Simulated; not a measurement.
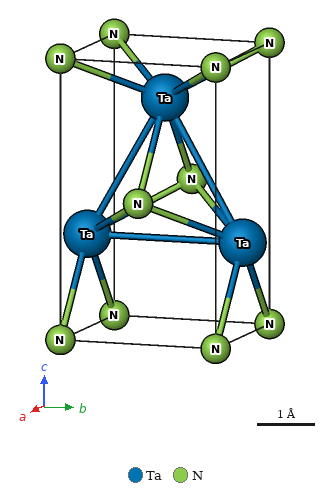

**Figure 1.** The input geometry (ball-and-stick view of the cell of the calculation, seen slightly off an axis).

Run report: TaN, single-point calculation

- system: TaN (P-6m2, 4 atoms in the cell)
- method: DFT r2SCAN, scalar-relativistic, plane waves, PAW, no spin polarisation

The structure derives from an entry of the Crystallography Open Database. It belongs to a series of runs on one base structure; here: the relaxed cell repeated 2 times.

**Input**
```yaml
crystal:
  lattice:
    - [0.0, 0.0, 2.8846185528]
    - [2.9361543272, 0.0, 0.0]
    - [0.0, 5.0855684736, 0.0]
  atoms:
    - { symbol: Ta, position: [0.5, 0.0, 0.3333333333] }
    - { symbol: Ta, position: [0.5, 0.5, 0.8333333333] }
    - { symbol: "N", position: [0.0, 0.5, 0.5] }
    - { symbol: "N", position: [0.0, 0.0, 0.0] }
basis:
  ecutwfc: 500
kpoints:
  mp_grid: { grid: [20, 20, 12] }
hamiltonian:
  xc: r2scan
scf:
  occupations: { method: gaussian, width: 0.15 }
output:
  forces: true
  stress: true
  eigenvalues: true
```

Command:
```bash
dft run input.yaml --threads 2 --pin off --max-ram 5120MiB --backend cpu --events-out ev --progress --plain --runs-dir out
```

**Log**
```
Engine: dft, x86_64-unknown-linux-gnu
Pseudopotentials: kind: paw
Pseudopotential: Ta, paw, valence charge 13, recommended cutoff 500 eV (meta_gga), Ta.paw
Pseudopotential: N, paw, valence charge 5, recommended cutoff 500 eV (meta_gga), N.paw
Functional definition: r2SCAN
  parameter k0 = 0.174
  parameter k1 = 0.065
  parameter a1 = 4.9479
  exchange = r2scan_x(k0 = k0, k1 = k1, a1 = a1)
  correlation = r2scan_c
Crystal: 4 atoms, lattice volume = 43.073 Å³
Basis set: ecut = 500 eV, 1095 PW (Γ), exchange–correlation on 96×96×160 points (64 copies of the dense FFT grid, shifted against one another)
Bands: 22, of which v1, the nominal top of the filled ones, is band 18 counted from 1 (17 counted from 0)
Symmetry: 8 space group operations
Space group: P-6m2 (ITA 187), of the structure as read, at distance tolerance 3.5e-5 Å
k-points: 847 of 4800 (time reversal used)
Non-local potential: Ta, projectors of the file, l = 0: 3, l = 1: 2, l = 2: 2, l = 3: 1
Non-local potential: N, projectors of the file, l = 0: 2, l = 1: 2, l = 2: 1
PAW form: soft (Blöchl's): semilocal exchange-correlation on the pseudo side does not see the compensation charge
PAW frozen core: Ta, regenerated for the run's functional (the file was generated under x = pbe(κ = 0.804, μ = 0.2195149727645171), c = pbe(β = 0.06672455060314922))
PAW frozen core: N, regenerated for the run's functional (the file was generated under x = pbe(κ = 0.804, μ = 0.2195149727645171), c = pbe(β = 0.06672455060314922))
PAW one-centre angular grid: Ta, 590 points (default); XC on 160 Gauss nodes
PAW one-centre angular grid: N, 302 points (default); XC on 160 Gauss nodes
Initial density: superposition of atomic densities (neutral atoms: chi_scale 0, normalization atom), corrected by the library's trained network
Initial wavefunctions: pseudopotential atomic-orbital guess
Functional: x = r2scan, c = r2scan; τ floored in thin density (d = 2e-4 eV/Å³)
SCF iter   1: F=—  HF=-20663.403508 eV  |F-HF|=—  |Δ(HF+E_count)|=         —  Δρ=1.11e-2  dr2=1.85e-2  dr2_τ=2.43e-1  ethr=1.77e-3  ⟨swp⟩=5.0  Hψ=83317  notcnv=0
preconditioner: auto → Kerker (q_TF=auto, 2.648 Å⁻¹)  [metal: Δε(μ)=0.015 eV  Ē_g=10.409 eV  σ=0.150 eV  W_gap=0.06  n_scr=16 (ndim 8)  ℏωp=25.3 eV  f_vac=0.000  D(μ)=0.12/eV (n_scr^D=0)]
SCF iter   2: F=—  HF=-20663.601447 eV  |F-HF|=—  |Δ(HF+E_count)|=   1.98e-1  Δρ=8.57e-3  dr2=1.71e-2  dr2_τ=1.22e-3  ethr=5.14e-5  ⟨swp⟩=2.0  Hψ=41654  notcnv=0
SCF iter   3: F=—  HF=-20663.606516 eV  |F-HF|=—  |Δ(HF+E_count)|=   5.07e-3  Δρ=3.97e-3  dr2=3.16e-3  dr2_τ=4.20e-4  ethr=4.76e-5  ⟨swp⟩=2.2  Hψ=24123  notcnv=0
SCF iter   4: F=—  HF=-20663.608805 eV  |F-HF|=—  |Δ(HF+E_count)|=   2.29e-3  Δρ=1.70e-3  dr2=1.27e-3  dr2_τ=8.49e-5  ethr=8.77e-6  ⟨swp⟩=2.0  Hψ=27107  notcnv=0
SCF iter   5: F=—  HF=-20663.608624 eV  |F-HF|=—  |Δ(HF+E_count)|=   1.81e-4  Δρ=4.97e-4  dr2=1.25e-4  dr2_τ=3.44e-6  ethr=3.53e-6  ⟨swp⟩=2.0  Hψ=23633  notcnv=0
SCF iter   6: F=—  HF=-20663.608604 eV  |F-HF|=—  |Δ(HF+E_count)|=   1.96e-5  Δρ=9.92e-5  dr2=4.90e-6  dr2_τ=2.16e-7  ethr=3.48e-7  ⟨swp⟩=2.0  Hψ=24877  notcnv=0
SCF iter   7: F=—  HF=-20663.608602 eV  |F-HF|=—  |Δ(HF+E_count)|=   1.93e-6  Δρ=2.86e-5  dr2=3.79e-7  dr2_τ=1.92e-8  ethr=1.36e-8  ⟨swp⟩=2.0  Hψ=25844  notcnv=0
SCF iter   8: F=-20663.608602 eV  HF=-20663.608602 eV  |F-HF|=5.46e-11  |Δ(HF+E_count)|=   1.74e-8  Δρ=2.03e-6  dr2=1.53e-9  dr2_τ=1.03e-10  ethr=2.78e-10  ⟨swp⟩=6.0  Hψ=78935  notcnv=0
SCF 1 converged in 8 iterations: F = -20663.608602 eV  dr2 = 1.53e-9
  greatest PAW one-centre occupation: 0.998 electrons in one spin orbital (limit 2), on the Ta atom at site 1 (counted from 0), in its partial waves of l = 0
```

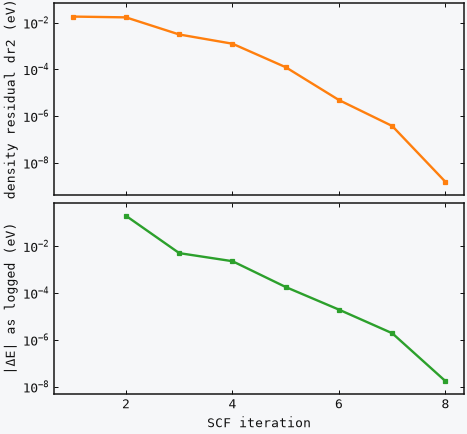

**Figure 2.** Convergence of the self-consistent field: density residual dr2 and size of the energy change against the SCF iteration. The residual falls at every step.

```
SCF converged after 8 iterations
Free energy (F): -20663.608602 eV
Harris-Foulkes:  -20663.608602 eV  (|F-HF|=5.46e-11)
Internal energy: -20663.607380 eV  (E = F + TS)
E sigma→0 (E₀):  -20663.607991 eV
Entropy (-TS):   -0.001222 eV (-0.306 meV/atom)
Fermi energy:    20.218147 eV
--- Per-component energies (eV) ---
  E_band       = -136.018027
  E_kinetic    = 1002.767966
  E_local      = -1206.441504  (includes V_loc(G=0)·N_el)
  E_nonlocal   = 118.881384
  E_hartree    = 407.721443
  E_xc         = -531.694282
  E_vxc        = -617.108354  (∫ρ·V_xc dr)
  E_paw        = -17104.343321  (= ΣΔE_a)
  E_vpaw       = -281.212473  (= ΣTr[D̂ρ^β])
  E_aug_tail   = 0.000163  (compensation charges beyond the density's cutoff)
  E_vtau       = 31.651860  (kinetic-family band-sum trace: ∫τ·v_τ [+ j·A + Jᵃ·Aᵃ] dr)
  E_ewald      = -3348.927539
  E_core_change = -1.571690  (= ΣΔE_core)
  E_smearing   = -0.001222  (= −TS)
  E_closure    = 0.000000  (closes the sum)
  Σ components = -20663.608602   (vs F -20663.608602, Δ=0.00e0)
--- Forces (eV/Å), atoms counted from 1 ---
  atom   1  Ta    -0.00000000     0.00008815    -0.00000000
  atom   2  Ta    -0.00000000     0.00008815     0.00000000
  atom   3  N      0.00000000    -0.00008876    -0.00000000
  atom   4  N      0.00000000    -0.00008876    -0.00000000
  max |Σ_I F_I| component: 1.22e-6 eV/Å
--- Stress (GPa, compression-positive) ---
       -0.011159      -0.000000      -0.000000
       -0.000000      -0.016399      -0.000000
       -0.000000      -0.000000      -0.031281
  P = ⅓ Tr σ = -0.0196 GPa (-0.196 kbar)
--- Band table (eV; the first three rows and the last of 847) ---
  k-point 0: bands = ["-50.1828", "-50.1000", "-16.6670", "-15.8528", "-15.8307", "-15.7044", "-15.5895", "-15.5895", "1.4391", "3.6852", "11.6220", "14.7635", "15.4034", "15.4035", "15.8322", "16.6181", "16.8163", "17.0569", "22.6984", "23.4609", "23.9563", "23.9563"]
  k-point 1: bands = ["-50.1814", "-50.1014", "-16.6500", "-15.8503", "-15.8267", "-15.7070", "-15.6095", "-15.5937", "1.4751", "3.6430", "11.6665", "14.7939", "15.2861", "15.4318", "15.8861", "16.6549", "16.7982", "17.0033", "22.8423", "23.4764", "23.8751", "23.9614"]
  k-point 2: bands = ["-50.1773", "-50.1055", "-16.5999", "-15.8430", "-15.8149", "-15.7145", "-15.6676", "-15.6061", "1.5811", "3.5203", "11.7987", "14.8842", "14.9782", "15.5144", "16.0283", "16.7435", "16.7545", "16.8513", "23.2286", "23.5222", "23.6631", "23.8471"]
  k-point 846: bands = ["-50.0494", "-50.0494", "-16.5216", "-16.5216", "-16.4875", "-16.4875", "-15.7305", "-15.7305", "3.3808", "3.3808", "12.5932", "12.5932", "13.7599", "13.7599", "14.2914", "14.2914", "19.7067", "19.7067", "24.6870", "24.6870", "25.7295", "25.7295"]
```

**Summary**

```csv
quantity,value
outcome,converged
space group (tolerance 0.01 Å),P-6m2 (187)
electrons treated,36
free energy,−20663.6086 eV
Fermi energy,20.218 eV
gap on the k-point mesh,none (metallic)
pressure,−0.02 GPa
largest force (length of the vector),under 0.001 eV/Å
hardware,"2 threads of Intel Xeon @ 2.50GHz (Skylake/Cascade Lake), 32 GiB of memory available, shared host"
wall time,1.9 min (CPU time 3.7 min)
peak memory,1.3 GiB
```

**Notes**

Spin–orbit coupling is left out, which matters for Ta.
